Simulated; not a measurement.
**GeAs (doublet): PBE, BLYP, r2SCAN, B97M-V, PBE0, B3LYP, wB97M-V over vertical spin and charge gaps, def2-QZVPP**

How well do these functionals follow the top wave-function level for GeAs (doublet) over vertical spin and charge gaps?

The runs use an electronic-structure code, Gaussian basis; def2-QZVPP, all electrons in the functionals.

The runs, in order: PBE, BLYP, r2SCAN, B97M-V, PBE0, B3LYP, wB97M-V, at charge 0, doublet; charge 0, quartet; charge 1, singlet; charge 1, triplet.

8 further runs of the same task are left out: 8 set aside as unsound or not needed.

### Step 1. What is computed

The geometry is a PBE0/def2-TZVP stationary point (not a proven minimum). No spin-orbit coupling is included. The filled d shell of Ge, As may be among the frozen orbitals whatever the setting's name suggests; the logs give the count.

2 atoms, charge 0, spin multiplicity 2.

Atoms are counted from 1 here; the program's logs count them from 0.

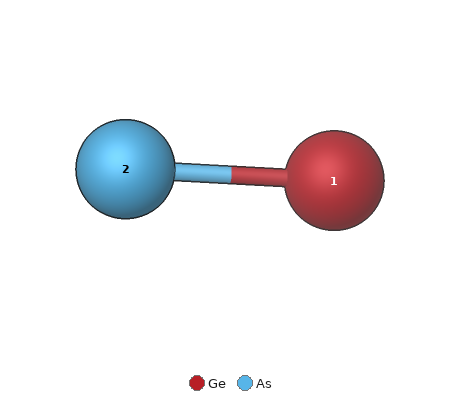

The geometry (germanium red, arsenic blue); atoms are numbered from 1 in the order of the file.

No dispersion term is added; B97M-V, wB97M-V hold VV10 nonlocal correlation. B3LYP takes the VWN-RPA correlation.

The geometry shown and the zero of energy belong to the point charge 0, doublet. The yardstick, RCCSD(T), and other wave-function levels (R restricted, U unrestricted, valence and pair active spaces) come from earlier runs.

### Step 2. PBE, charge 0, doublet

The input, in.yaml:

```yaml
crystal:
  periodic: [false, false, false]
  atoms:
    - {symbol: Ge, position_ang: [0.000000, 0.000000, 0.000000]}
    - {symbol: As, position_ang: [0.000000, 0.000000, 2.243700]}
basis:
  gaussian: {orbitals: "def2-QZVPP.json"}
magnetization: {spin_polarized: true, initial_magnetization: 1}
hamiltonian: {xc: {name: PBE}}
output: {orbitals: {seedname: orbitals}}
```

Started as:

```bash
dft run in.yaml --threads 1 --pin off --events-out ev --progress --plain --max-ram 2393MiB
```

The program printed:

```text
Functional definition: PBE
  name "PBE"
  cite "Perdew, Burke & Ernzerhof, Phys. Rev. Lett. 77, 3865 (1996) doi:10.1103/PhysRevLett.77.3865"
  parent pbe
  parameter kappa = 0.804
  parameter beta = 0.06672455060314922
  exchange = pbe_x(kappa = kappa, mu = beta*pi^2/3)
  correlation = pbe_c(beta = beta)
988 factors; their error is unknown
mean field evaluation 1: about -117342.5627 eV, gradient 1.8e1 eV
mean field evaluation 2: about -117336.9747 eV, gradient 3.3e1 eV
mean field evaluation 4: about -117343.5288 eV, gradient 2.1e0 eV
mean field evaluation 8: about -117343.5520 eV, gradient 4.7e-2 eV
mean field evaluation 16: about -117343.5445 eV, gradient 1.5e-4 eV
mean field evaluation 32: about -117343.3324 eV, gradient 1.3e-2 eV
mean field evaluation 64: about -117343.4841 eV, gradient 2.7e-1 eV
mean field -117343.54447415 eV, -4312.2957211139 hartree, gradient 7.1e-6 eV, S^2 0.753967; 8 other end points of the search recorded, 0 dependent functions left out
reference -117343.54450240 eV, -4312.2957221522 hartree; 33, 32 occupied and 145, 146 virtual orbitals, 988 factors
Total energy: -117343.54450240 eV, -4312.2957221522 hartree
```

It took 19 s on 1 thread of Arm Neoverse V2, shared host; peak memory 0.41 GiB.

From the report: ⟨S²⟩ of the determinant 0.754 (pure doublet: 0.75).

### Step 3. PBE, charge 0, quartet

in.yaml, as its differences from that of step 2:

```diff
@@ -7,3 +7,3 @@
   gaussian: {orbitals: "def2-QZVPP.json"}
-magnetization: {spin_polarized: true, initial_magnetization: 1}
+magnetization: {spin_polarized: true, initial_magnetization: 3}
 hamiltonian: {xc: {name: PBE}}
```

Same command.

The program printed, shortened:

```text
Functional definition: PBE
  name "PBE"
  cite "Perdew, Burke & Ernzerhof, Phys. Rev. Lett. 77, 3865 (1996) doi:10.1103/PhysRevLett.77.3865"
  parent pbe
[...]
988 factors; their error is unknown
[...]
mean field -117341.51335027 eV, -4312.2210786878 hartree, gradient 1.4e-6 eV, S^2 3.756759; 14 other end points of the search recorded, 0 dependent functions left out
reference -117341.51338069 eV, -4312.2210798060 hartree; 34, 31 occupied and 144, 147 virtual orbitals, 988 factors
Total energy: -117341.51338069 eV, -4312.2210798060 hartree
```

It took 43 s on 1 thread of Arm Neoverse V2, shared host; peak memory 0.43 GiB.

From the report: ⟨S²⟩ of the determinant 3.757 (pure quartet: 3.75).

From charge 0, doublet: +46.8 kcal/mol.

### Step 4. PBE, charge 1, singlet

in.yaml, as its differences from that of step 3:

```diff
@@ -7,3 +7,4 @@
   gaussian: {orbitals: "def2-QZVPP.json"}
-magnetization: {spin_polarized: true, initial_magnetization: 3}
+total_charge: 1
+magnetization: {spin_polarized: true, initial_magnetization: 0}
 hamiltonian: {xc: {name: PBE}}
```

The command is unchanged.

The program printed, shortened:

```text
Functional definition: PBE
  name "PBE"
  cite "Perdew, Burke & Ernzerhof, Phys. Rev. Lett. 77, 3865 (1996) doi:10.1103/PhysRevLett.77.3865"
  parent pbe
[...]
988 factors; their error is unknown
[...]
mean field -117334.78413560 eV, -4311.9737846102 hartree, gradient 1.6e-6 eV, S^2 1.005069; 11 other end points of the search recorded, 0 dependent functions left out
reference -117334.78416985 eV, -4311.9737858688 hartree; 32, 32 occupied and 146, 146 virtual orbitals, 988 factors
Total energy: -117334.78416985 eV, -4311.9737858688 hartree
```

Run time: 51 s. Hardware: 1 thread of Arm Neoverse V2, shared host; peak memory 0.44 GiB.

From the report: ⟨S²⟩ of the determinant 1.005 (pure singlet: 0.00). The determinant is far from a pure spin state, so its energy mixes those of several spin states (harmless only where they are near-degenerate, as at dissociation).

From charge 0, doublet: +202.0 kcal/mol.

### Step 5. PBE, charge 1, triplet

in.yaml, as its differences from that of step 4:

```diff
@@ -8,3 +8,3 @@
 total_charge: 1
-magnetization: {spin_polarized: true, initial_magnetization: 0}
+magnetization: {spin_polarized: true, initial_magnetization: 2}
 hamiltonian: {xc: {name: PBE}}
```

Launched as before.

The program printed:

```text
Functional definition: PBE
  name "PBE"
  cite "Perdew, Burke & Ernzerhof, Phys. Rev. Lett. 77, 3865 (1996) doi:10.1103/PhysRevLett.77.3865"
  parent pbe
  parameter kappa = 0.804
  parameter beta = 0.06672455060314922
  exchange = pbe_x(kappa = kappa, mu = beta*pi^2/3)
  correlation = pbe_c(beta = beta)
988 factors; their error is unknown
mean field evaluation 1: about -117331.4369 eV, gradient 2.5e1 eV
mean field evaluation 2: about -117304.5930 eV, gradient 6.4e1 eV
mean field evaluation 4: about -117334.6175 eV, gradient 7.7e0 eV
mean field evaluation 8: about -117335.0395 eV, gradient 1.7e-1 eV
mean field evaluation 16: about -117335.0322 eV, gradient 1.7e-5 eV
mean field evaluation 32: about -117334.8136 eV, gradient 1.0e-6 eV
mean field -117335.03218942 eV, -4311.9829004197 hartree, gradient 2.5e-6 eV, S^2 2.003548; 5 other end points of the search recorded, 0 dependent functions left out
reference -117335.03222537 eV, -4311.9829017409 hartree; 33, 31 occupied and 145, 147 virtual orbitals, 988 factors
Total energy: -117335.03222537 eV, -4311.9829017409 hartree
```

Wall time 18 s (1 thread of Arm Neoverse V2, shared host); peak memory 0.37 GiB.

From the report: ⟨S²⟩ of the determinant 2.004 (pure triplet: 2.00).

From charge 0, doublet: +196.3 kcal/mol.

### Step 6. BLYP, charge 0, doublet

The input, in.yaml:

```yaml
crystal:
  periodic: [false, false, false]
  atoms:
    - {symbol: Ge, position_ang: [0.000000, 0.000000, 0.000000]}
    - {symbol: As, position_ang: [0.000000, 0.000000, 2.243700]}
basis:
  gaussian: {orbitals: "def2-QZVPP.json"}
magnetization: {spin_polarized: true, initial_magnetization: 1}
hamiltonian: {xc: {name: BLYP}}
```

Launched as before.

The program printed, shortened:

```text
Functional definition: BLYP
  name "BLYP"
  cite "Becke, Phys. Rev. A 38, 3098 (1988) doi:10.1103/PhysRevA.38.3098"
  cite "Lee, Yang & Parr, Phys. Rev. B 37, 785 (1988) doi:10.1103/PhysRevB.37.785"
[...]
988 factors; their error is unknown
[...]
mean field -117364.47735953 eV, -4313.0649904629 hartree, gradient 4.5e-6 eV, S^2 0.752527; 6 other end points of the search recorded, 0 dependent functions left out
reference -117364.47759359 eV, -4313.0649990642 hartree; 33, 32 occupied and 145, 146 virtual orbitals, 988 factors
Total energy: -117364.47759359 eV, -4313.0649990642 hartree
```

Wall time 19 s (1 thread of Arm Neoverse V2, shared host); peak memory 0.41 GiB.

From the report: ⟨S²⟩ of the determinant 0.753 (pure doublet: 0.75).

### Step 7. BLYP, charge 0, quartet

in.yaml, as its differences from that of step 6:

```diff
@@ -7,3 +7,3 @@
   gaussian: {orbitals: "def2-QZVPP.json"}
-magnetization: {spin_polarized: true, initial_magnetization: 1}
+magnetization: {spin_polarized: true, initial_magnetization: 3}
 hamiltonian: {xc: {name: BLYP}}
```

The command is unchanged.

The program printed, shortened:

```text
Functional definition: BLYP
  name "BLYP"
  cite "Becke, Phys. Rev. A 38, 3098 (1988) doi:10.1103/PhysRevA.38.3098"
  cite "Lee, Yang & Parr, Phys. Rev. B 37, 785 (1988) doi:10.1103/PhysRevB.37.785"
[...]
988 factors; their error is unknown
[...]
mean field -117362.31203975 eV, -4312.9854164285 hartree, gradient 1.6e-6 eV, S^2 3.755249; 14 other end points of the search recorded, 0 dependent functions left out
reference -117362.31227651 eV, -4312.9854251292 hartree; 34, 31 occupied and 144, 147 virtual orbitals, 988 factors
Total energy: -117362.31227651 eV, -4312.9854251292 hartree
```

Wall time 43 s (1 thread of Arm Neoverse V2, shared host); peak memory 0.43 GiB.

From the report: ⟨S²⟩ of the determinant 3.755 (pure quartet: 3.75).

From charge 0, doublet: +49.9 kcal/mol.

### Step 8. BLYP, charge 1, singlet

in.yaml, as its differences from that of step 7:

```diff
@@ -7,3 +7,4 @@
   gaussian: {orbitals: "def2-QZVPP.json"}
-magnetization: {spin_polarized: true, initial_magnetization: 3}
+total_charge: 1
+magnetization: {spin_polarized: true, initial_magnetization: 0}
 hamiltonian: {xc: {name: BLYP}}
```

Same command.

The program printed, shortened:

```text
Functional definition: BLYP
  name "BLYP"
  cite "Becke, Phys. Rev. A 38, 3098 (1988) doi:10.1103/PhysRevA.38.3098"
  cite "Lee, Yang & Parr, Phys. Rev. B 37, 785 (1988) doi:10.1103/PhysRevB.37.785"
[...]
988 factors; their error is unknown
[...]
mean field -117355.87405683 eV, -4312.7488249201 hartree, gradient 4.5e-6 eV, S^2 1.003461; 17 other end points of the search recorded, 0 dependent functions left out
reference -117355.87431002 eV, -4312.7488342245 hartree; 32, 32 occupied and 146, 146 virtual orbitals, 988 factors
Total energy: -117355.87431002 eV, -4312.7488342245 hartree
```

Run time: 65 s. Hardware: 1 thread of Arm Neoverse V2, shared host; peak memory 0.44 GiB.

From the report: ⟨S²⟩ of the determinant 1.003 (pure singlet: 0.00). The determinant is far from a pure spin state, so its energy mixes those of several spin states (harmless only where they are near-degenerate, as at dissociation).

From charge 0, doublet: +198.4 kcal/mol.

### Step 9. BLYP, charge 1, triplet

in.yaml, as its differences from that of step 8:

```diff
@@ -8,3 +8,3 @@
 total_charge: 1
-magnetization: {spin_polarized: true, initial_magnetization: 0}
+magnetization: {spin_polarized: true, initial_magnetization: 2}
 hamiltonian: {xc: {name: BLYP}}
```

Same command.

The program printed:

```text
Functional definition: BLYP
  name "BLYP"
  cite "Becke, Phys. Rev. A 38, 3098 (1988) doi:10.1103/PhysRevA.38.3098"
  cite "Lee, Yang & Parr, Phys. Rev. B 37, 785 (1988) doi:10.1103/PhysRevB.37.785"
  parameter beta = 0.0042
  parameter a = 0.04918
  parameter b = 0.132
  parameter c = 0.2533
  parameter d = 0.349
  exchange = b88_x(beta = beta)
  correlation = lyp_c(a = a, b = b, c = c, d = d)
988 factors; their error is unknown
mean field evaluation 1: about -117352.2811 eV, gradient 2.6e1 eV
mean field evaluation 2: about -117323.6069 eV, gradient 6.5e1 eV
mean field evaluation 4: about -117355.3262 eV, gradient 9.8e0 eV
mean field evaluation 8: about -117356.0609 eV, gradient 1.8e-1 eV
mean field evaluation 16: about -117356.0537 eV, gradient 6.8e-5 eV
mean field evaluation 32: about -117355.5752 eV, gradient 7.0e0 eV
mean field -117356.05368236 eV, -4312.7554260365 hartree, gradient 2.3e-6 eV, S^2 2.002232; 5 other end points of the search recorded, 0 dependent functions left out
reference -117356.05393644 eV, -4312.7554353739 hartree; 33, 31 occupied and 145, 147 virtual orbitals, 988 factors
Total energy: -117356.05393644 eV, -4312.7554353739 hartree
```

Run time: 21 s. Hardware: 1 thread of Arm Neoverse V2, shared host; peak memory 0.4 GiB.

From the report: ⟨S²⟩ of the determinant 2.002 (pure triplet: 2.00).

From charge 0, doublet: +194.3 kcal/mol.

### Step 10. r2SCAN, charge 0, doublet

The input, in.yaml:

```yaml
crystal:
  periodic: [false, false, false]
  atoms:
    - {symbol: Ge, position_ang: [0.000000, 0.000000, 0.000000]}
    - {symbol: As, position_ang: [0.000000, 0.000000, 2.243700]}
basis:
  gaussian: {orbitals: "def2-QZVPP.json"}
magnetization: {spin_polarized: true, initial_magnetization: 1}
hamiltonian: {xc: {name: r2SCAN}}
```

The command is unchanged.

The program printed, shortened:

```text
Functional definition: r2SCAN
  name "r2SCAN"
  cite "Furness, Kaplan, Ning, Perdew & Sun, J. Phys. Chem. Lett. 11, 8208 (2020) doi:10.1021/acs.jpclett.0c02405"
  cite "Furness, Kaplan, Ning, Perdew & Sun, J. Phys. Chem. Lett. 11, 9248 (2020) doi:10.1021/acs.jpclett.0c03077"
  parent r2scan
[...]
988 factors; their error is unknown
[...]
mean field -117360.35154345 eV, -4312.9133695183 hartree, gradient 4.6e-6 eV, S^2 0.760031; 9 other end points of the search recorded, 0 dependent functions left out
reference -117360.35155648 eV, -4312.9133699970 hartree; 33, 32 occupied and 145, 146 virtual orbitals, 988 factors
Total energy: -117360.35155648 eV, -4312.9133699970 hartree
```

Run time: 50 s. Hardware: 1 thread of Arm Neoverse V2, shared host; peak memory 0.44 GiB.

From the report: ⟨S²⟩ of the determinant 0.760 (pure doublet: 0.75).

### Step 11. r2SCAN, charge 0, quartet

in.yaml, as its differences from that of step 10:

```diff
@@ -7,3 +7,3 @@
   gaussian: {orbitals: "def2-QZVPP.json"}
-magnetization: {spin_polarized: true, initial_magnetization: 1}
+magnetization: {spin_polarized: true, initial_magnetization: 3}
 hamiltonian: {xc: {name: r2SCAN}}
```

Launched as before.

The program printed, shortened:

```text
Functional definition: r2SCAN
  name "r2SCAN"
  cite "Furness, Kaplan, Ning, Perdew & Sun, J. Phys. Chem. Lett. 11, 8208 (2020) doi:10.1021/acs.jpclett.0c02405"
  cite "Furness, Kaplan, Ning, Perdew & Sun, J. Phys. Chem. Lett. 11, 9248 (2020) doi:10.1021/acs.jpclett.0c03077"
  parent r2scan
[...]
988 factors; their error is unknown
[...]
mean field -117358.44138548 eV, -4312.8431725078 hartree, gradient 6.4e-6 eV, S^2 3.783759; 15 other end points of the search recorded, 0 dependent functions left out
reference -117358.44139890 eV, -4312.8431730008 hartree; 34, 31 occupied and 144, 147 virtual orbitals, 988 factors
Total energy: -117358.44139890 eV, -4312.8431730008 hartree
```

Run time: 2 min. Hardware: 1 thread of Arm Neoverse V2, shared host; peak memory 0.49 GiB.

From the report: ⟨S²⟩ of the determinant 3.784 (pure quartet: 3.75).

From charge 0, doublet: +44.0 kcal/mol.

### Step 12. r2SCAN, charge 1, singlet

in.yaml, as its differences from that of step 11:

```diff
@@ -7,3 +7,4 @@
   gaussian: {orbitals: "def2-QZVPP.json"}
-magnetization: {spin_polarized: true, initial_magnetization: 3}
+total_charge: 1
+magnetization: {spin_polarized: true, initial_magnetization: 0}
 hamiltonian: {xc: {name: r2SCAN}}
```

The command is unchanged.

The program printed, shortened:

```text
Functional definition: r2SCAN
  name "r2SCAN"
  cite "Furness, Kaplan, Ning, Perdew & Sun, J. Phys. Chem. Lett. 11, 8208 (2020) doi:10.1021/acs.jpclett.0c02405"
  cite "Furness, Kaplan, Ning, Perdew & Sun, J. Phys. Chem. Lett. 11, 9248 (2020) doi:10.1021/acs.jpclett.0c03077"
  parent r2scan
[...]
988 factors; their error is unknown
[...]
mean field -117351.58726323 eV, -4312.5912881609 hartree, gradient 3.2e-6 eV, S^2 1.011568; 13 other end points of the search recorded, 0 dependent functions left out
reference -117351.58727818 eV, -4312.5912887104 hartree; 32, 32 occupied and 146, 146 virtual orbitals, 988 factors
Total energy: -117351.58727818 eV, -4312.5912887104 hartree
```

Wall time 2.2 min (1 thread of Arm Neoverse V2, shared host); peak memory 0.5 GiB.

From the report: ⟨S²⟩ of the determinant 1.012 (pure singlet: 0.00). The determinant is far from a pure spin state, so its energy mixes those of several spin states (harmless only where they are near-degenerate, as at dissociation).

From charge 0, doublet: +202.1 kcal/mol.

### Step 13. r2SCAN, charge 1, triplet

in.yaml, as its differences from that of step 12:

```diff
@@ -8,3 +8,3 @@
 total_charge: 1
-magnetization: {spin_polarized: true, initial_magnetization: 0}
+magnetization: {spin_polarized: true, initial_magnetization: 2}
 hamiltonian: {xc: {name: r2SCAN}}
```

Launched as before.

The program printed, shortened:

```text
Functional definition: r2SCAN
  name "r2SCAN"
  cite "Furness, Kaplan, Ning, Perdew & Sun, J. Phys. Chem. Lett. 11, 8208 (2020) doi:10.1021/acs.jpclett.0c02405"
  cite "Furness, Kaplan, Ning, Perdew & Sun, J. Phys. Chem. Lett. 11, 9248 (2020) doi:10.1021/acs.jpclett.0c03077"
  parent r2scan
[...]
988 factors; their error is unknown
[...]
mean field -117351.78168028 eV, -4312.5984328557 hartree, gradient 5.8e-6 eV, S^2 2.007107; 5 other end points of the search recorded, 0 dependent functions left out
reference -117351.78169536 eV, -4312.5984334099 hartree; 33, 31 occupied and 145, 147 virtual orbitals, 988 factors
Total energy: -117351.78169536 eV, -4312.5984334099 hartree
```

Run time: 50 s. Hardware: 1 thread of Arm Neoverse V2, shared host; peak memory 0.44 GiB.

From the report: ⟨S²⟩ of the determinant 2.007 (pure triplet: 2.00).

From charge 0, doublet: +197.6 kcal/mol.

### Step 14. B97M-V, charge 0, doublet

The input, in.yaml:

```yaml
crystal:
  periodic: [false, false, false]
  atoms:
    - {symbol: Ge, position_ang: [0.000000, 0.000000, 0.000000]}
    - {symbol: As, position_ang: [0.000000, 0.000000, 2.243700]}
basis:
  gaussian: {orbitals: "def2-QZVPP.json"}
magnetization: {spin_polarized: true, initial_magnetization: 1}
hamiltonian: {xc: {name: B97M-V}}
```

Same command.

The program printed, shortened:

```text
Functional definition: B97M-V
  name "B97M-V"
  cite "Mardirossian & Head-Gordon, J. Chem. Phys. 142, 074111 (2015) doi:10.1063/1.4907719"
  cite "Becke, J. Chem. Phys. 107, 8554 (1997) doi:10.1063/1.475007"
  cite "Vydrov & Van Voorhis, J. Chem. Phys. 133, 244103 (2010) doi:10.1063/1.3521275"
  # Of w^i u^j: cxij and so on, Table III.
[...]
  gx(w, u) = cx00 + cx01*u + cx02*u^2 + (cx10 + cx11*u)*w
  gss(w, u) = css00 + css02*u^2 + css10*w + (css32*w^3 + css42*w^4)*u^2
  gos(w, u) = cos00 + cos01*u + cos03*u^3 + cos10*w + cos32*w^3*u^2
[...]
      + integral(e_c_pw_mod_opposite_spin*gos(b97_w_opposite, b97_u_opposite)) + vv10(b, c)
988 factors; their error is unknown
[...]
mean field -117338.74013993 eV, -4312.1191650876 hartree, gradient 4.4e-6 eV, S^2 0.756583; 8 other end points of the search recorded, 0 dependent functions left out
reference -117338.74018116 eV, -4312.1191666029 hartree; 33, 32 occupied and 145, 146 virtual orbitals, 988 factors
Total energy: -117338.74018116 eV, -4312.1191666029 hartree
```

Run time: 59 s. Hardware: 1 thread of Arm Neoverse V2, shared host; peak memory 0.47 GiB.

From the report: ⟨S²⟩ of the determinant 0.757 (pure doublet: 0.75).

### Step 15. B97M-V, charge 0, quartet

in.yaml, as its differences from that of step 14:

```diff
@@ -7,3 +7,3 @@
   gaussian: {orbitals: "def2-QZVPP.json"}
-magnetization: {spin_polarized: true, initial_magnetization: 1}
+magnetization: {spin_polarized: true, initial_magnetization: 3}
 hamiltonian: {xc: {name: B97M-V}}
```

Launched as before.

The program printed, shortened:

```text
Functional definition: B97M-V
  name "B97M-V"
  cite "Mardirossian & Head-Gordon, J. Chem. Phys. 142, 074111 (2015) doi:10.1063/1.4907719"
  cite "Becke, J. Chem. Phys. 107, 8554 (1997) doi:10.1063/1.475007"
  cite "Vydrov & Van Voorhis, J. Chem. Phys. 133, 244103 (2010) doi:10.1063/1.3521275"
  # Of w^i u^j: cxij and so on, Table III.
[...]
  gx(w, u) = cx00 + cx01*u + cx02*u^2 + (cx10 + cx11*u)*w
  gss(w, u) = css00 + css02*u^2 + css10*w + (css32*w^3 + css42*w^4)*u^2
  gos(w, u) = cos00 + cos01*u + cos03*u^3 + cos10*w + cos32*w^3*u^2
[...]
      + integral(e_c_pw_mod_opposite_spin*gos(b97_w_opposite, b97_u_opposite)) + vv10(b, c)
988 factors; their error is unknown
[...]
mean field -117336.79518057 eV, -4312.0476891496 hartree, gradient 3.5e-6 eV, S^2 3.765848; 14 other end points of the search recorded, 0 dependent functions left out
reference -117336.79522460 eV, -4312.0476907675 hartree; 34, 31 occupied and 144, 147 virtual orbitals, 988 factors
Total energy: -117336.79522460 eV, -4312.0476907675 hartree
```

Wall time 2.2 min (1 thread of Arm Neoverse V2, shared host); peak memory 0.56 GiB.

From the report: ⟨S²⟩ of the determinant 3.766 (pure quartet: 3.75).

From charge 0, doublet: +44.9 kcal/mol.

### Step 16. B97M-V, charge 1, singlet

in.yaml, as its differences from that of step 15:

```diff
@@ -7,3 +7,4 @@
   gaussian: {orbitals: "def2-QZVPP.json"}
-magnetization: {spin_polarized: true, initial_magnetization: 3}
+total_charge: 1
+magnetization: {spin_polarized: true, initial_magnetization: 0}
 hamiltonian: {xc: {name: B97M-V}}
```

The command is unchanged.

The program printed, shortened:

```text
Functional definition: B97M-V
  name "B97M-V"
  cite "Mardirossian & Head-Gordon, J. Chem. Phys. 142, 074111 (2015) doi:10.1063/1.4907719"
  cite "Becke, J. Chem. Phys. 107, 8554 (1997) doi:10.1063/1.475007"
  cite "Vydrov & Van Voorhis, J. Chem. Phys. 133, 244103 (2010) doi:10.1063/1.3521275"
  # Of w^i u^j: cxij and so on, Table III.
[...]
  gx(w, u) = cx00 + cx01*u + cx02*u^2 + (cx10 + cx11*u)*w
  gss(w, u) = css00 + css02*u^2 + css10*w + (css32*w^3 + css42*w^4)*u^2
  gos(w, u) = cos00 + cos01*u + cos03*u^3 + cos10*w + cos32*w^3*u^2
[...]
      + integral(e_c_pw_mod_opposite_spin*gos(b97_w_opposite, b97_u_opposite)) + vv10(b, c)
988 factors; their error is unknown
[...]
mean field -117330.06815731 eV, -4311.8004756045 hartree, gradient 9.0e-6 eV, S^2 1.007177; 15 other end points of the search recorded, 0 dependent functions left out
reference -117330.06820685 eV, -4311.8004774251 hartree; 32, 32 occupied and 146, 146 virtual orbitals, 988 factors
Total energy: -117330.06820685 eV, -4311.8004774251 hartree
```

Wall time 3.4 min (1 thread of Arm Neoverse V2, shared host); peak memory 0.57 GiB.

From the report: ⟨S²⟩ of the determinant 1.007 (pure singlet: 0.00). The determinant is far from a pure spin state, so its energy mixes those of several spin states (harmless only where they are near-degenerate, as at dissociation).

From charge 0, doublet: +200.0 kcal/mol.

[end of part 1 of 2]
